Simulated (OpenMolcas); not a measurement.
# Ir³⁺ among point charges: CASSCF and CASPT2 levels and susceptibility

How does a field of 3 point charges split the states of Ir³⁺, and what χT follows?

Program: OpenMolcas 26.06. Level of theory: state-averaged CASSCF and CASPT2, spin-orbit coupling by RASSI with atomic mean-field integrals. These are calculated values, not measurements, unless marked.

## 1. The atom as given

- Species: Ir³⁺ (iridium, Z = 77, 74 electrons)
- Basis: ANO-RCC-VDZP [7s6p4d2f], 59 functions
- Scalar Hamiltonian: DKH2, point nucleus
- Inactive shells: 1s 2s 2p 3s 3p 3d 4s 4p 4d 4f 5s 5p
- Active space: 6 electrons in 5 orbitals (5d)
- Some configurations of this space: 5d⁶
- Orbitals: optimised for each spin and parity, averaged over all roots

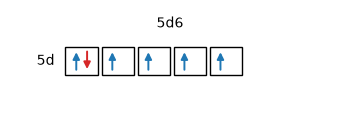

Occupation of the outer shells (arrows by Hund's rule).

The ion sits among 3 point charges of -1.62 e arranged as a planar triangle (D3h), 2.26 Å from the ion.

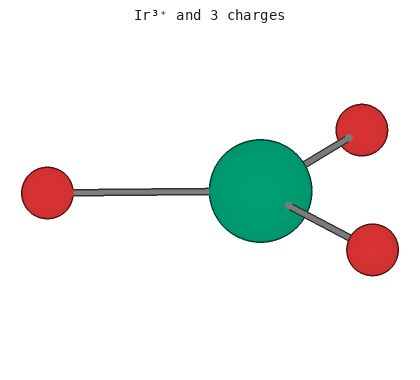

The ion and the point charges (red).

Each step is its own input file, run in one work folder so that later steps find the files of earlier ones. Labels, J, g values, rates, χT and fits are worked out afterwards by a script from the matrices that RASSI stores.

## 2. Basis and integrals

a.inp reads:

```
&GATEWAY
Coord
1

Ir 0.0 0.0 0.0
Basis=ANO-RCC-VDZP
Group=NoSym
NoMove
AngMom=0.0 0.0 0.0
AMFI
XField
3 Angstrom 0
2.260000 0.000000 0.000000 -1.620000
-1.130000 1.957217 0.000000 -1.620000
-1.130000 -1.957217 0.000000 -1.620000
&SEWARD
```

Started as:

```sh
$ OMP_NUM_THREADS=1 MOLCAS_MEM=1689 MOLCAS_PROJECT=a pymolcas a.inp > a.log
```

Output:

```text
Basis set label: IR.ANO-RCC...7S6P4D2F.

      Electronic valence basis set:
      ------------------
      Associated Effective Charge  77.000000 au
      Associated Actual Charge     77.000000 au
      Nuclear Model: Point charge

      Shell  nPrim  nBasis  Cartesian Spherical Contaminant
         s      24       7        X
         p      21       6        X
         d      15       4                 X
         f      11       2                 X
                  Relativistic Douglas-Kroll-Hess integrals:
                    - DKH order of Hamiltonian: 2
                    - DKH order of Properties : 0
                  Atomic mean-field integrals
```

## 3. CASSCF: quintets, 5 roots

a.inp reads:

```
&RASSCF
FileOrb=start.orb
Symmetry=1
Spin=5
nActEl=6 0 0
Inactive=34
Ras2=5
CIRoot=5 5 1
SDav=5
CIMx=300
Iter=120 100
PrWF=0.3
OrbListing=Nothing
MaxOrb=0
>>> COPY $Project.JobIph JOB001
```

Started as:

```sh
$ OMP_NUM_THREADS=1 MOLCAS_MEM=1689 MOLCAS_PROJECT=a pymolcas a.inp > a.log
```

start.orb holds the contracted functions of the basis, ordered by shell, or the orbitals of the step before.

Output, shortened:

```text
[...]
      Number of active orbitals                  5
[...]
      Spin quantum number                      2.0
[...]
      Active orbitals                            5
[...]
      Number of CSFs                             5
      Number of root(s) required                 5
[...]
      Convergence after 10 iterations
[...]
      Natural orbitals and occupation numbers for root  1
      sym 1:   1.000000   1.000000   2.000000   1.000000   1.000000
      Natural orbitals and occupation numbers for root  2
      sym 1:   1.000000   1.000000   1.000000   2.000000   1.000000
      Natural orbitals and occupation numbers for root  3
      sym 1:   1.000000   2.000000   1.000000   1.000000   1.000000
::    RASSCF root number  1 Total energy: -17812.21570765
::    RASSCF root number  2 Total energy: -17812.20504199
::    RASSCF root number  3 Total energy: -17812.20504199
::    RASSCF root number  4 Total energy: -17812.16953753
::    RASSCF root number  5 Total energy: -17812.16953752
```

## 4. Reference wave functions, triplets, 45 roots

a.inp reads:

```
&RASSCF
FileOrb=start.orb
Symmetry=1
Spin=3
nActEl=6 0 0
Inactive=34
Ras2=5
CIRoot=45 45 1
SDav=45
CIMx=300
Iter=120 100
PrWF=0.3
OrbListing=Nothing
MaxOrb=0
>>> COPY $Project.JobIph JOB002
```

Output, shortened:

```text
[...]
      Number of active orbitals                  5
[...]
      Spin quantum number                      1.0
[...]
      Active orbitals                            5
[...]
      Number of CSFs                            45
      Number of root(s) required                45
[...]
      Convergence after  7 iterations
[...]
      Natural orbitals and occupation numbers for root  1
      sym 1:   0.814561   1.660518   1.355180   1.355180   0.814561
      Natural orbitals and occupation numbers for root  2
      sym 1:   0.815321   1.666420   1.351468   1.351469   0.815322
      Natural orbitals and occupation numbers for root  3
      sym 1:   0.202159   1.849068   1.849528   1.006292   1.092952
::    RASSCF root number  1 Total energy: -17812.13170318
::    RASSCF root number  2 Total energy: -17812.13168645
::    RASSCF root number  3 Total energy: -17812.13150865
[...]
::    RASSCF root number 27 Total energy: -17812.07542819
::    RASSCF root number 28 Total energy: -17812.07542818
::    RASSCF root number 29 Total energy: -17812.07427801
::    RASSCF root number 30 Total energy: -17812.07427801
```

## 5. Reference wave functions, singlets, 50 roots

a.inp reads:

```
&RASSCF
FileOrb=start.orb
Symmetry=1
Spin=1
nActEl=6 0 0
Inactive=34
Ras2=5
CIRoot=50 50 1
SDav=50
CIMx=300
Iter=120 100
PrWF=0.3
OrbListing=Nothing
MaxOrb=0
>>> COPY $Project.JobIph JOB003
```

Started as:

```sh
$ OMP_NUM_THREADS=1 MOLCAS_MEM=1689 MOLCAS_PROJECT=a pymolcas a.inp > a.log
```

Output, shortened:

```text
[...]
      Number of active orbitals                  5
[...]
      Spin quantum number                      0.0
[...]
      Active orbitals                            5
[...]
      Number of CSFs                            50
      Number of root(s) required                50
[...]
      Convergence after  7 iterations
[...]
      Natural orbitals and occupation numbers for root  1
      sym 1:   0.999986   1.999991   1.000018   1.000018   0.999986
      Natural orbitals and occupation numbers for root  2
      sym 1:   1.000001   1.999998   1.000000   1.000000   1.000001
      Natural orbitals and occupation numbers for root  3
      sym 1:   0.879963   1.711250   1.264412   1.264412   0.879963
::    RASSCF root number  1 Total energy: -17812.09515135
::    RASSCF root number  2 Total energy: -17812.09514985
::    RASSCF root number  3 Total energy: -17812.08633711
[...]
::    RASSCF root number 27 Total energy: -17812.04261980
::    RASSCF root number 28 Total energy: -17812.04013279
::    RASSCF root number 29 Total energy: -17812.04007143
::    RASSCF root number 30 Total energy: -17812.01854014
```

[end of part 1 of 2]

Of two timed runs behind this, the shorter took 25 s of wall time and the longer 28 s, on one thread of Arm Neoverse V1. The hosts were shared with other jobs.
